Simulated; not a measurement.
# How the atoms sit in LiF

Griceite (LiF) in the cubic space group Fm3̄m, a = 3.905 Å. Cell and atoms were relaxed with LDA.

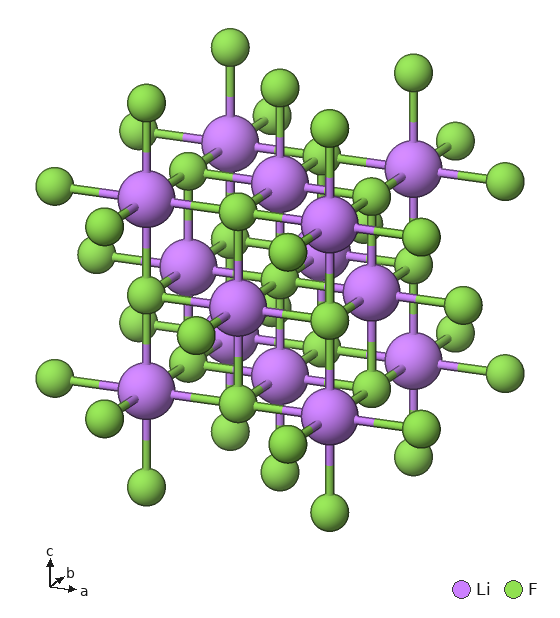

Atoms beyond the cell are drawn where they complete the neighbours of those inside.

## Read from the plot

1. By how many F atoms is Li surrounded, and in which shape?
2. And seen from F: to which atoms is it bound?
3. Which formula do these two numbers give?

## Answers

1. Six F, at the corners of a regular octahedron, 1.95 Å away.
2. To six Li.
3. Each Li has 6 bonds to F and each F has 6 to Li, so there is 6/6 = 1 F for each Li: LiF.

Run time: 0.77 s on 4 threads of Intel Xeon Platinum 8488C (Sapphire Rapids), shared host (cell relaxation, LDA, LiF, 2 atoms, k-mesh 10×10×10, cutoff 1142.9 eV).
